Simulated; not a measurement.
**C₄H₅Ga: inputs that go wrong**

3 inputs were typed for C₄H₅Ga. Each is run as it stands; the log then has to tell whether the result can be used.

Program: an electronic-structure code, Gaussian basis. Level of theory: the settings change from run to run. These are calculated values, not measurements.

### Step 1. The molecule

The structure was relaxed beforehand with PBE0-D4 in a triple-zeta def2 set.

SMILES `C=CC#[C][GaH2]`, 10 atoms, charge 0, spin multiplicity 1.

Atoms are counted from 1 here; the program's logs count them from 0.

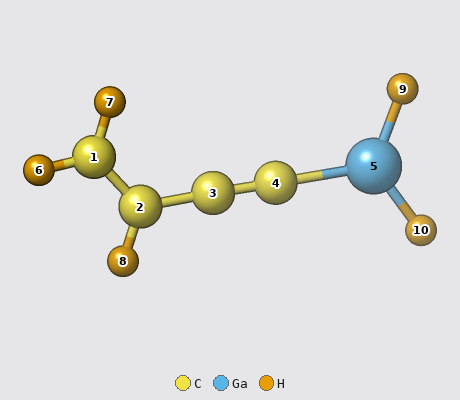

The structure; carbon yellow, gallium blue, hydrogen amber; atoms are numbered from 1 in the order of the file.

### Step 2. Attempt 1

File in.yaml:

```yaml
crystal:
  periodic: [false, false, false]
  atoms:
    - {symbol: C, position_ang: [-0.575898, -0.951230, 1.131135]}
    - {symbol: C, position_ang: [0.029476, -0.854250, 0.450408]}
    - {symbol: C, position_ang: [0.135949, -0.155305, -0.018888]}
    - {symbol: C, position_ang: [0.246097, 0.511087, -0.500833]}
    - {symbol: Ga, position_ang: [0.410263, 1.370864, -1.251312]}
    - {symbol: H, position_ang: [-0.633238, -1.498885, 1.533764]}
    - {symbol: H, position_ang: [-1.191966, -0.568146, 1.060401]}
    - {symbol: H, position_ang: [0.542048, -1.551596, 0.433041]}
    - {symbol: H, position_ang: [-0.198847, 2.078675, -1.160688]}
    - {symbol: H, position_ang: [1.147476, 1.620473, -1.925687]}
basis:
  gaussian: {orbitals: "6-31G*"}
hamiltonian: {xc: {name: B3LYP}, dispersion: d3bjatm}
accuracy: high
output: {forces: true}
```

On the command line:

```console
> dft run in.yaml --threads 4 --pin off --events-out ev --progress --plain --max-ram 10444MiB
```

The log of the run, shortened:

```text
Functional definition: B3LYP
  name "B3LYP"
  cite "Stephens, Devlin, Chabalowski & Frisch, J. Phys. Chem. 98, 11623 (1994) doi:10.1021/j100096a001"
  cite "Becke, Phys. Rev. A 38, 3098 (1988) doi:10.1103/PhysRevA.38.3098"
  cite "Lee, Yang & Parr, Phys. Rev. B 37, 785 (1988) doi:10.1103/PhysRevB.37.785"
  cite "Vosko, Wilk & Nusair, Can. J. Phys. 58, 1200 (1980) doi:10.1139/p80-159"
[...]
2128 factors; integrals over basis functions are off by at most 4.1e-9 eV
[...]
mean field -56494.73562933 eV, -2076.1432408708 hartree, gradient 8.4e-8 eV, S^2 0.000000; 0 other end points of the search recorded, 0 dependent functions left out
[...]
reference -56494.73566817 eV, -2076.1432422981 hartree; 30, 30 occupied and 75, 75 virtual orbitals, 2128 factors
Total energy: -56495.12812289 eV, -2076.1576647428 hartree
Atom 0 at    -0.575898    -0.951230     1.131135 Å, force   -28.095917     8.876113    40.392874 eV/Å
Atom 1 at     0.029476    -0.854250     0.450408 Å, force    35.852135   -91.623630    11.499043 eV/Å
Atom 2 at     0.135949    -0.155305    -0.018888 Å, force     0.481357     5.457773    -2.804165 eV/Å
Atom 3 at     0.246097     0.511087    -0.500833 Å, force     5.786451    36.413083   -16.169635 eV/Å
Atom 4 at     0.410263     1.370864    -1.251312 Å, force    21.476837    31.715923   -46.295443 eV/Å
Atom 5 at    -0.633238    -1.498885     1.533764 Å, force    -4.470609   -42.168033    32.052570 eV/Å
Atom 6 at    -1.191966    -0.568146     1.060401 Å, force   -33.426401    21.806144    -0.835754 eV/Å
Atom 7 at     0.542048    -1.551596     0.433041 Å, force    10.787917   -12.169877    -1.471339 eV/Å
Atom 8 at    -0.198847     2.078675    -1.160688 Å, force   -29.450938    34.593062     3.161819 eV/Å
Atom 9 at     1.147476     1.620473    -1.925687 Å, force    21.059167     7.099441   -19.529969 eV/Å
Dipole moment:    -0.160257    -0.604170     0.432941 e Å
```

Wall time 3.7 s (4 threads of INTEL XEON PLATINUM 8581C at 2.10GHz, shared host); peak memory 0.45 GiB.

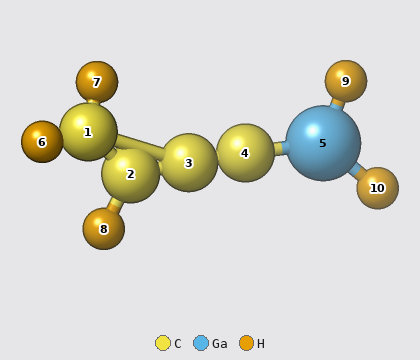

The geometry of this input.

What is wrong: It ended without an error, which proves nothing about the input. The geometry is squeezed well below its size. The shortest distance is 0.68 Å (C1–H6), against 1.08 Å in the relaxed molecule. Its energy is no property of the relaxed molecule. Fix: use the relaxed coordinates.

### Step 3. Attempt 2

File in.yaml:

```yaml
crystal:
  periodic: [false, false, false]
  atoms:
    - {symbol: C, position_ang: [-0.959830, -1.585383, 1.615907]}
    - {symbol: C, position_ang: [0.042109, -1.423749, 0.750679]}
    - {symbol: C, position_ang: [0.226582, -0.258841, -0.031480]}
    - {symbol: C, position_ang: [0.410162, 0.730125, -0.715476]}
    - {symbol: Ga, position_ang: [0.683771, 2.284773, -1.787589]}
    - {symbol: H, position_ang: [-1.055397, -2.498142, 2.191091]}
    - {symbol: H, position_ang: [-1.702809, -0.811637, 1.767335]}
    - {symbol: H, position_ang: [0.774355, -2.216565, 0.618629]}
    - {symbol: H, position_ang: [-0.331412, 3.464458, -1.658126]}
    - {symbol: H, position_ang: [1.912461, 2.314962, -2.750982]}
basis:
  gaussian: {orbitals: 6-31G}
total_charge: -2
hamiltonian: {xc: {name: B3LYP5}, pseudopotentials: {relativity: none}}
scf: {lower_state_search: full}
```

The command is unchanged.

The log of the run, shortened:

```text
Functional definition: B3LYP5
  name "B3LYP5"
  cite "Stephens, Devlin, Chabalowski & Frisch, J. Phys. Chem. 98, 11623 (1994) doi:10.1021/j100096a001"
  cite "Becke, Phys. Rev. A 38, 3098 (1988) doi:10.1103/PhysRevA.38.3098"
  cite "Lee, Yang & Parr, Phys. Rev. B 37, 785 (1988) doi:10.1103/PhysRevB.37.785"
  cite "Vosko, Wilk & Nusair, Can. J. Phys. 58, 1200 (1980) doi:10.1139/p80-159"
[...]
918 factors; integrals over basis functions are off by at most 6.4e-4 eV
[...]
mean field -56585.57435550 eV, -2079.4815024848 hartree, gradient 2.3e-5 eV, S^2 0.000000; 0 other end points of the search recorded, 0 dependent functions left out
reference -56585.57463356 eV, -2079.4815127034 hartree; 31, 31 occupied and 44, 44 virtual orbitals, 918 factors
Total energy: -56585.57463356 eV, -2079.4815127034 hartree
```

Run time: 0.8 s. Hardware: 4 threads of INTEL XEON PLATINUM 8581C at 2.10GHz, shared host.

**Diagnosis.** It ended without an error, which proves nothing about the input. The charge is far from anything that the molecule holds. It asks for charge -2; the species has 0. Its energy belongs to another ion. Cure: type the charge that the molecule really has.

### Step 4. Attempt 3

File in.yaml:

```yaml
crystal:
  periodic: [false, false, false]
  atoms:
    - {symbol: C, position_ang: [-0.941259, -1.598385, 1.639043]}
    - {symbol: C, position_ang: [0.059870, -1.385719, 0.723339]}
    - {symbol: C, position_ang: [0.193170, -0.254780, 0.028747]}
    - {symbol: C, position_ang: [0.472950, 0.744666, -0.702219]}
    - {symbol: Ga, position_ang: [0.687253, 2.291628, -1.759030]}
    - {symbol: H, position_ang: [-1.057708, -2.550332, 2.211053]}
    - {symbol: H, position_ang: [-1.641465, -0.802488, 1.790460]}
    - {symbol: H, position_ang: [0.741097, -2.241989, 0.614288]}
    - {symbol: H, position_ang: [-0.342297, 3.406232, -1.658367]}
    - {symbol: H, position_ang: [1.895766, 2.357971, -2.667208]}
basis:
  gaussian: {orbitals: "6-31G*"}
total_charge: -1
magnetization: {spin_polarized: true, initial_magnetization: 1}
hamiltonian: {xc: {name: HF}}
correlation: {method: mp2, frozen_orbitals: {C: 9}}
accuracy: high
output: {forces: true}
```

Same command.

The log of the run:

```text
Functional definition: HF
  name "HF"
  cite "Fock, Z. Phys. 61, 126 (1930) doi:10.1007/BF01340294"
  parent pbe
  exchange = exact_x
  correlation = 0
Error: "frozen_orbitals" has no count for Ga
```

It took 0.05 s on 4 threads of INTEL XEON PLATINUM 8581C at 2.10GHz, shared host.

**Diagnosis.** The program refused the input. Frozen orbitals are typed for one element alone, and the program wants a count for each. It also asks for charge -1 and multiplicity 2, another species or state than the molecule above. Its coordinates are also moved off the relaxed structure (shortest distance 1.07 Å, against 1.08 Å), and have to be restored too. Fix: leave frozen_orbitals out, or give every element a count that its core really has, and set charge and spin to those of the species named.

### Step 5. How the tries ended

```tsv
attempt	level	ended	cause	time
1	B3LYP/6-31G*	converged	the geometry is squeezed well below its size	3.7 s
2	B3LYP5/6-31G	converged	the charge is far from anything that the molecule holds	0.8 s
3	MP2/6-31G*	refused	frozen orbitals are typed for one element alone, and the program wants a count for each	0.05 s
```

2 converged, 1 refused. A refusal costs next to no computing time. The dangerous case is the input that converges on a wrong geometry, charge, spin, basis or grid: often only a look at the input shows it.

A small anion of this charge may not be bound in the gas phase; the finite basis can hold electrons that would leave.

Hardware used for the timed runs behind this: 4 threads of Intel Xeon Platinum 8581C. The machines were shared, and the program was a development build.
